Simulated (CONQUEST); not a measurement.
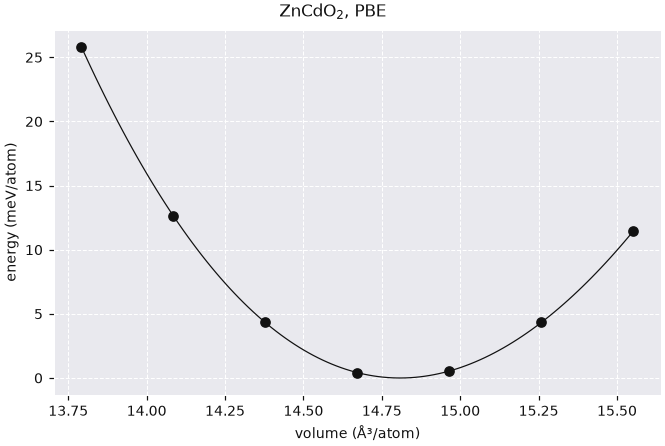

The picture above shows the energy against volume for ZnCdO₂, space group P3m1 (No. 156).

The given structure:
```yaml
crystal:
  lattice:
    - [3.44643, 0.00000, 0.00000]
    - [0.00000, 5.70527, 0.00000]
    - [0.00000, 0.00000, 5.96939]
  atoms:
    - { symbol: Cd, position: [0.00000, 0.49044, 0.33333] }
    - { symbol: Cd, position: [0.50000, 0.49044, 0.83333] }
    - { symbol: Zn, position: [0.00000, 0.99694, 0.00000] }
    - { symbol: Zn, position: [0.50000, 0.99694, 0.50000] }
    - { symbol: O, position: [0.00000, 0.65063, 0.00000] }
    - { symbol: O, position: [0.50000, 0.65063, 0.50000] }
    - { symbol: O, position: [0.00000, 0.09799, 0.33333] }
    - { symbol: O, position: [0.50000, 0.09799, 0.83333] }
```

How it was computed, with CONQUEST 1.3: DFT in numerical atomic orbitals with pseudopotentials, no spin polarisation; energies at scaled volumes of the given cell, shape and fractions fixed, counted from the fit's minimum, third-order Birch-Murnaghan fit. Level: PBE.

k mesh 8×5×5; occupations Fermi–Dirac; smearing width 0.05 eV; potentials PseudoDojo NC PBE; program settings basis DZP, grid points 36,60,64.

From this curve and the settings, what does the calculation give for the pressure at the same points?

The pressure falls from 8.60 GPa at volume 13.79 Å³/atom to −4.63 GPa at 15.55 Å³/atom, and changes sign near 14.81 Å³/atom.

```tsv
volume (Å³/atom)	pressure (GPa)
13.79	8.60
14.09	5.87
14.38	3.33
14.67	1.02
14.97	-1.09
15.26	-3.04
15.55	-4.63
```

Caveats: shape and atomic fractions are frozen while scaling, which makes layered, chain and framework solids too stiff.

Timing: the PBE equation of state behind this took 7.7 min of wall time on one thread of AMD EPYC 9R45 (Zen 5). The host was shared with other jobs.
